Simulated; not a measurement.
Geometry relaxation of TaN (part 1 of 2)

TaN (2 atoms in the cell), computed with DFT LDA, scalar-relativistic, plane waves, PAW, no spin polarisation.

The structure derives from an entry of the Crystallography Open Database. It belongs to a series of runs on one base structure; here: relaxed at 4 GPa. Figures and captions count atoms from 1; the log counts them from 0 in places.

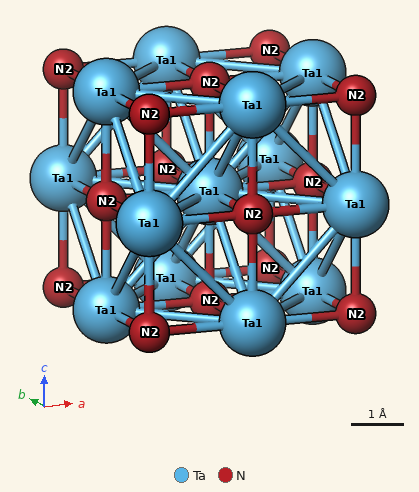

**Figure 1.** The input geometry (ball-and-stick view of the cell 4 times as large as that of the calculation, set on its symmetry axes, seen slightly off an axis; atoms are numbered from 1 in the order of the input). Near neighbours in the crystal (not all of them lie inside the picture): Ta has 6 N at 2.17 Å and 12 Ta at 3.08 Å; N has 6 Ta at 2.17 Å.

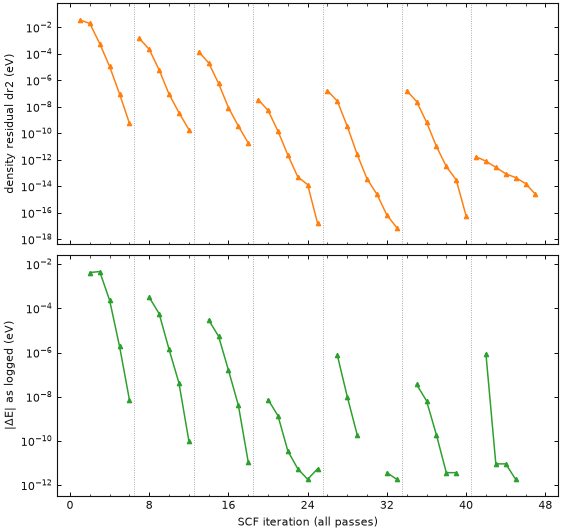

**Figure 2.** Convergence of the self-consistent field: density residual dr2 and size of the energy change against the SCF iteration. The dotted lines part the SCF passes of the relaxation: geometry steps, rejected trials and re-solves on a re-selected basis. The 7 passes take 6 to 8 iterations each, 47 in all.

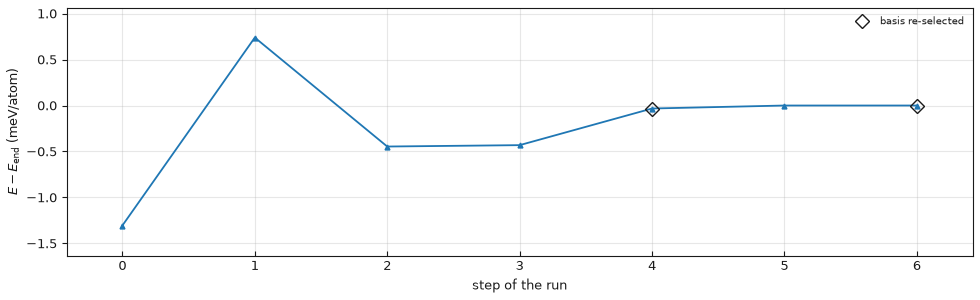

**Figure 3.** Progress of the relaxation, step by step (the first geometry is step 0 here and step 1 in the log). The energy rises by 1.3 meV per atom in 4 geometry steps. With the target pressure of 4 GPa, the enthalpy E + pV changes by −1.4 meV per atom. All forces vanish by symmetry, so only the cell relaxes. Pressure: 0.00 GPa at the start and 4.00 GPa at the end. 1 further SCF at an unchanged geometry re-selected the plane-wave basis for the new cell. No atom moves by more than 0.005 Å relative to the cell. The energy change given includes the shifts at the re-selections in mid-walk, which come without any move. A last SCF at the same geometry on a re-selected plane-wave basis shifts the energy by next to nothing (0.0 meV per atom).

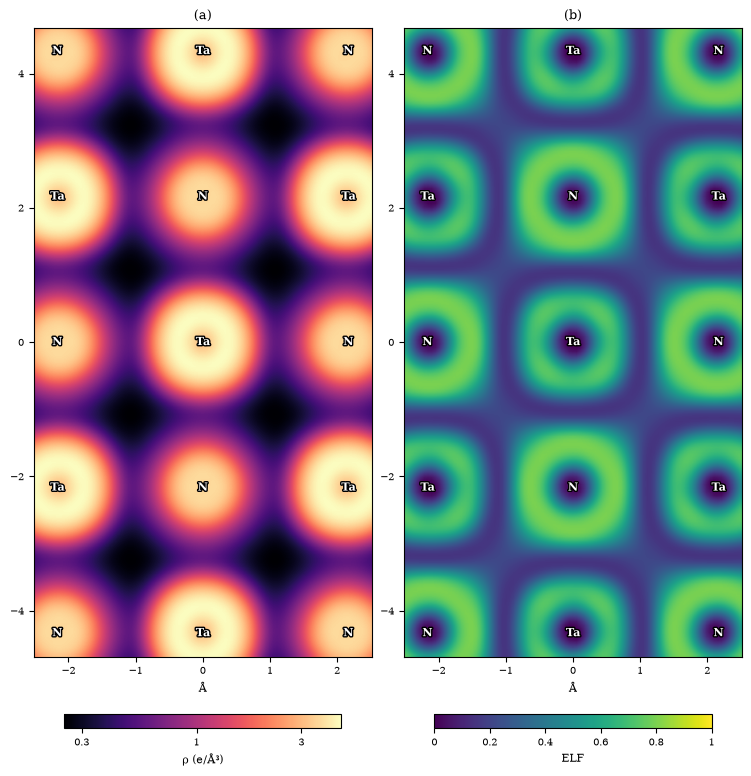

**Figure 4.** (a) valence electron density; (b) electron localisation function on the (100) plane of the conventional cell. The section cuts through Ta and N sites. Ta–N (2.17 Å): the density is about 0.59 e/Å³ at the midpoint; the ELF is about 0.15 at the midpoint; no shared pair; the contact is polar. Ta–Ta (3.06 Å): the density is about 0.25 e/Å³ at the midpoint; the ELF is about 0.20 at the midpoint (no shared electron pair). Away from the nuclei the density in this plane falls to 0.25 e/Å³ at its lowest. The strong features right at Ta lie inside the PAW spheres (semicore, d or f shells) and say nothing about bonding. In a PAW calculation such maps are meaningful between the atoms, not at the nuclei.

These pictures come from the run below.

## The input
```yaml
crystal:
  lattice:
    - [0.0, 2.174715353, 2.174715353]
    - [2.174715353, 0.0, 2.174715353]
    - [2.174715353, 2.174715353, 0.0]
  atoms:
    - { symbol: Ta, position: [0.5, 0.5, 0.5] }
    - { symbol: "N", position: [0.0, 0.0, 0.0] }
basis:
  ecutwfc: 420
kpoints:
  mp_grid: { grid: [16, 16, 16] }
hamiltonian:
  xc: lda
scf:
  occupations: { method: fermi_dirac, width: 0.15 }
output:
  forces: true
  stress: true
  eigenvalues: true
  write_density: true
  write_potential: true
  elf: true
  volumetric_format: npy
relax:
  adjacent_minimum: "off"
  f_tol: 0.001
  max_steps: 60
  cell: { stress_tol: 0.02, p_target: 4.0 }
```

Run as:
```bash
dft run input.yaml --threads 1 --pin off --max-ram 3072MiB --backend cpu --events-out ev --progress --plain --runs-dir out
```

## The program's output
```
Engine: dft, x86_64-unknown-linux-gnu
Pseudopotentials: kind: paw
Pseudopotential: Ta, paw, valence charge 13, recommended cutoff 420 eV (normal), Ta.paw
Pseudopotential: N, paw, valence charge 5, recommended cutoff 420 eV (normal), N.paw
Functional definition: SPW92
  exchange = slater_x
  correlation = pw_c
Crystal: 2 atoms, lattice volume = 20.570 Å³
Basis set: ecut = 420 eV, 411 PW (Γ)
Bands: 13, of which v1, the nominal top of the filled ones, is band 9 counted from 1 (8 counted from 0)
Symmetry: 48 space group operations
Space group: Fm-3m (ITA 225), of the structure as read, at distance tolerance 2.7e-5 Å
k-points: 145 of 4096
Non-local potential: Ta, projectors of the file, l = 0: 3, l = 1: 2, l = 2: 2, l = 3: 1
Non-local potential: N, projectors of the file, l = 0: 2, l = 1: 2, l = 2: 1
PAW form: soft (Blöchl's): semilocal exchange-correlation on the pseudo side does not see the compensation charge
PAW frozen core: Ta, regenerated for the run's functional, and the local potential with it (the file was generated under x = pbe(κ = 0.804, μ = 0.2195149727645171), c = pbe(β = 0.06672455060314922))
PAW frozen core: N, regenerated for the run's functional, and the local potential with it (the file was generated under x = pbe(κ = 0.804, μ = 0.2195149727645171), c = pbe(β = 0.06672455060314922))
PAW one-centre angular grid: Ta, 590 points (default); XC on 64 Gauss nodes
PAW one-centre angular grid: N, 110 points (default); XC on 64 Gauss nodes
Initial density: superposition of atomic densities (neutral atoms: chi_scale 0, normalization atom), corrected by the library's trained network
Initial wavefunctions: pseudopotential atomic-orbital guess
Functional: x = slater, c = lda
SCF iter   1: F=—  HF=-10058.743428 eV  |F-HF|=—  |Δ(HF+E_count)|=         —  Δρ=1.25e-2  dr2=3.65e-2  ethr=1.77e-3  ⟨swp⟩=5.3  Hψ=22113  notcnv=0  defer=45
automatic band count: the SCF goes on with 17 bands, as 13 were too few: the levels above may hold too much charge
preconditioner: auto → none  [metal: Δε(μ)=0.065 eV  Ē_g=15.843 eV  σ=0.150 eV  W_gap=0.11  n_scr=8 (ndim 8)  ℏωp=25.9 eV  f_vac=0.000  D(μ)=0.83/eV (n_scr^D=8)  sad-step TF]
SCF iter   2: F=—  HF=-10058.739232 eV  |F-HF|=—  |Δ(HF+E_count)|=   4.20e-3  Δρ=8.95e-3  dr2=1.97e-2  ethr=2.03e-4  ⟨swp⟩=1.0  Hψ=3627  notcnv=0  defer=43
SCF iter   3: F=—  HF=-10058.734607 eV  |F-HF|=—  |Δ(HF+E_count)|=   4.63e-3  Δρ=1.61e-3  dr2=5.98e-4  ethr=1.09e-4  ⟨swp⟩=1.1  Hψ=2360  notcnv=0  defer=43
SCF iter   4: F=—  HF=-10058.734372 eV  |F-HF|=—  |Δ(HF+E_count)|=   2.34e-4  Δρ=2.26e-4  dr2=1.12e-5  ethr=3.32e-6  ⟨swp⟩=1.3  Hψ=2385  notcnv=0  defer=43
SCF iter   5: F=—  HF=-10058.734370 eV  |F-HF|=—  |Δ(HF+E_count)|=   1.94e-6  Δρ=2.71e-5  dr2=9.58e-8  ethr=6.24e-8  ⟨swp⟩=2.1  Hψ=3291  notcnv=0  defer=43
SCF iter   6: F=-10058.734370 eV  HF=-10058.734370 eV  |F-HF|=4.55e-11  |Δ(HF+E_count)|=   7.28e-9  Δρ=3.23e-6  dr2=5.80e-10  ethr=5.32e-10  ⟨swp⟩=9.2  Hψ=14617  notcnv=0
SCF 1 converged in 6 iterations: F = -10058.734370 eV  dr2 = 5.80e-10
  greatest PAW one-centre occupation: 1.000 electrons in one spin orbital (limit 2), on the Ta atom at site 0 (counted from 0), in its partial waves of l = 0
relax step   1: F+E_penalty+E_count = -10058.73437014 eV  Δ(F+E_penalty+E_count) = +0.000e0 eV  max|allowed force component| = 7.152e-29 eV/Å  Δτ_max = 0.0000 Å  P = +0.003 GPa  Ω = 20.570 Å³  (6 SCF iters, dr2 threshold 1.00e-7 eV, accepted)
Crystal: 2 atoms, lattice volume = 20.271 Å³
Bands: 17, of which v1, the nominal top of the filled ones, is band 9 counted from 1 (8 counted from 0)
Initial density: handed on by an earlier stage of this run
Initial wavefunctions: those handed on with the density
iter 1 solved again at ethr=8.49e-6 eV; its pass at ethr=3.10e-3 eV (dr2=1.53e-3 eV) is discarded
SCF iter   1: F=—  HF=-10058.730654 eV  |F-HF|=—  |Δ(HF+E_count)|=         —  Δρ=2.77e-3  dr2=1.49e-3  ethr=8.49e-6  ⟨swp⟩=2.7  Hψ=14047  notcnv=0
preconditioner: auto → none  [metal: Δε(μ)=0.022 eV  Ē_g=16.107 eV  σ=0.150 eV  W_gap=0.04  n_scr=8 (ndim 8)  ℏωp=26.1 eV  f_vac=0.000  D(μ)=0.81/eV (n_scr^D=8)]
SCF iter   2: F=—  HF=-10058.730341 eV  |F-HF|=—  |Δ(HF+E_count)|=   3.13e-4  Δρ=9.69e-4  dr2=2.18e-4  ethr=8.27e-6  ⟨swp⟩=1.0  Hψ=2486  notcnv=0
SCF iter   3: F=—  HF=-10058.730283 eV  |F-HF|=—  |Δ(HF+E_count)|=   5.79e-5  Δρ=1.69e-4  dr2=6.19e-6  ethr=1.21e-6  ⟨swp⟩=1.0  Hψ=2484  notcnv=0
SCF iter   4: F=—  HF=-10058.730282 eV  |F-HF|=—  |Δ(HF+E_count)|=   1.40e-6  Δρ=2.57e-5  dr2=9.11e-8  ethr=3.44e-8  ⟨swp⟩=1.9  Hψ=2825  notcnv=0
iter 5 did not close the SCF: its close was put off for the readings that it lacked (scf_convergence_deferred on its scf_iter line)
SCF iter   5: F=-10058.730282 eV  HF=-10058.730282 eV  |F-HF|=1.67e-9  |Δ(HF+E_count)|=   4.21e-8  Δρ=5.48e-6  dr2=3.67e-9  ethr=5.06e-10  ⟨swp⟩=2.2  Hψ=3707  notcnv=0
SCF iter   6: F=-10058.730282 eV  HF=-10058.730282 eV  |F-HF|=1.55e-10  |Δ(HF+E_count)|=  1.02e-10  Δρ=1.21e-6  dr2=1.93e-10  ethr=2.04e-11  ⟨swp⟩=4.9  Hψ=10694  notcnv=0
SCF 2 converged in 6 iterations: F = -10058.730282 eV  dr2 = 1.93e-10
relax step   2: F+E_penalty+E_count = -10058.73028191 eV  Δ(F+E_penalty+E_count) = +4.088e-3 eV  max|allowed force component| = 1.548e-29 eV/Å  Δτ_max = 0.0000 Å  P = +5.755 GPa  Ω = 20.271 Å³  energy of the carried Pulay correction = +1.218e-3 eV  (6 SCF iters, dr2 threshold 2.00e-7 eV, accepted)
Crystal: 2 atoms, lattice volume = 20.361 Å³
iter 1 solved again at ethr=8.20e-7 eV; its pass at ethr=3.10e-3 eV (dr2=1.48e-4 eV) is discarded
SCF iter   1: F=—  HF=-10058.732688 eV  |F-HF|=—  |Δ(HF+E_count)|=         —  Δρ=8.52e-4  dr2=1.42e-4  ethr=8.20e-7  ⟨swp⟩=2.5  Hψ=13150  notcnv=0
preconditioner: auto → none  [metal: Δε(μ)=0.020 eV  Ē_g=16.034 eV  σ=0.150 eV  W_gap=0.03  n_scr=8 (ndim 8)  ℏωp=26.0 eV  f_vac=0.000  D(μ)=0.81/eV (n_scr^D=8)]
SCF iter   2: F=—  HF=-10058.732658 eV  |F-HF|=—  |Δ(HF+E_count)|=   2.98e-5  Δρ=2.99e-4  dr2=2.10e-5  ethr=7.90e-7  ⟨swp⟩=1.0  Hψ=2483  notcnv=0
SCF iter   3: F=—  HF=-10058.732652 eV  |F-HF|=—  |Δ(HF+E_count)|=   5.49e-6  Δρ=5.24e-5  dr2=5.97e-7  ethr=1.17e-7  ⟨swp⟩=1.0  Hψ=2481  notcnv=0
iter 4 did not close the SCF: its close was put off for the readings that it lacked (scf_convergence_deferred on its scf_iter line)
SCF iter   4: F=-10058.732652 eV  HF=-10058.732652 eV  |F-HF|=5.22e-9  |Δ(HF+E_count)|=   1.59e-7  Δρ=7.92e-6  dr2=8.82e-9  ethr=3.32e-9  ⟨swp⟩=1.9  Hψ=2820  notcnv=0
iter 5 did not close the SCF: its close was put off for the readings that it lacked (scf_convergence_deferred on its scf_iter line)
SCF iter   5: F=-10058.732652 eV  HF=-10058.732652 eV  |F-HF|=1.55e-10  |Δ(HF+E_count)|=   4.11e-9  Δρ=1.69e-6  dr2=3.51e-10  ethr=4.90e-11  ⟨swp⟩=2.1  Hψ=3718  notcnv=0
SCF iter   6: F=-10058.732652 eV  HF=-10058.732652 eV  |F-HF|=1.46e-11  |Δ(HF+E_count)|=  1.09e-11  Δρ=3.75e-7  dr2=1.86e-11  ethr=1.95e-12  ⟨swp⟩=4.1  Hψ=9813  notcnv=0
SCF 3 converged in 6 iterations: F = -10058.732652 eV  dr2 = 1.86e-11
relax step   3: F+E_penalty+E_count = -10058.73265224 eV  Δ(F+E_penalty+E_count) = -2.370e-3 eV  max|allowed force component| = 1.021e-29 eV/Å  Δτ_max = 0.0000 Å  P = +3.971 GPa  Ω = 20.361 Å³  energy of the carried Pulay correction = +8.486e-4 eV  (6 SCF iters, dr2 threshold 2.00e-7 eV, accepted)
Crystal: 2 atoms, lattice volume = 20.360 Å³
iter 1 solved again at ethr=2.05e-10 eV; its pass at ethr=3.10e-3 eV (dr2=3.69e-8 eV) is discarded
SCF iter   1: F=—  HF=-10058.732622 eV  |F-HF|=—  |Δ(HF+E_count)|=         —  Δρ=1.34e-5  dr2=3.57e-8  ethr=2.05e-10  ⟨swp⟩=2.6  Hψ=13153  notcnv=0
preconditioner: auto → none  [metal: Δε(μ)=0.021 eV  Ē_g=16.039 eV  σ=0.150 eV  W_gap=0.03  n_scr=8 (ndim 8)  ℏωp=26.0 eV  f_vac=0.000  D(μ)=0.81/eV (n_scr^D=8)]
SCF iter   2: F=—  HF=-10058.732622 eV  |F-HF|=—  |Δ(HF+E_count)|=   7.38e-9  Δρ=4.76e-6  dr2=5.35e-9  ethr=1.98e-10  ⟨swp⟩=1.0  Hψ=2474  notcnv=0
iter 3 did not close the SCF: its close was put off for the readings that it lacked (scf_convergence_deferred on its scf_iter line)
SCF iter   3: F=-10058.732622 eV  HF=-10058.732622 eV  |F-HF|=1.16e-10  |Δ(HF+E_count)|=   1.38e-9  Δρ=8.22e-7  dr2=1.47e-10  ethr=2.97e-11  ⟨swp⟩=1.0  Hψ=2474  notcnv=0
iter 4 did not close the SCF: its close was put off for the readings that it lacked (scf_convergence_deferred on its scf_iter line)
SCF iter   4: F=-10058.732622 eV  HF=-10058.732622 eV  |F-HF|=1.82e-12  |Δ(HF+E_count)|=  3.46e-11  Δρ=1.26e-7  dr2=2.27e-12  ethr=1.00e-12  ⟨swp⟩=1.6  Hψ=2679  notcnv=0
iter 5 did not close the SCF: its close was put off for the readings that it lacked (scf_convergence_deferred on its scf_iter line)
SCF iter   5: F=-10058.732622 eV  HF=-10058.732622 eV  |F-HF|=3.64e-12  |Δ(HF+E_count)|=  5.46e-12  Δρ=2.19e-8  dr2=5.17e-14  ethr=1.00e-12  ⟨swp⟩=1.0  Hψ=2465  notcnv=0
iter 6 did not close the SCF: its close was put off for the readings that it lacked (scf_convergence_deferred on its scf_iter line)
SCF iter   6: F=-10058.732622 eV  HF=-10058.732622 eV  |F-HF|=3.64e-12  |Δ(HF+E_count)|=  1.82e-12  Δρ=7.91e-9  dr2=1.31e-14  ethr=1.00e-12  ⟨swp⟩=1.0  Hψ=2465  notcnv=0
SCF iter   7: F=-10058.732622 eV  HF=-10058.732622 eV  |F-HF|=3.64e-12  |Δ(HF+E_count)|=  5.46e-12  Δρ=3.66e-10  dr2=1.58e-17  ethr=1.00e-12  ⟨swp⟩=2.9  Hψ=7242  notcnv=0
SCF 4 converged in 7 iterations: F = -10058.732622 eV  dr2 = 1.58e-17
```

The LDA cell relaxation behind this (2 atoms in its input) took 7.5 s on one thread of AMD EPYC 9R45 (Zen 5), with a peak memory of 0.41 GiB. The host was shared, so the time is rough. The program was a development build.
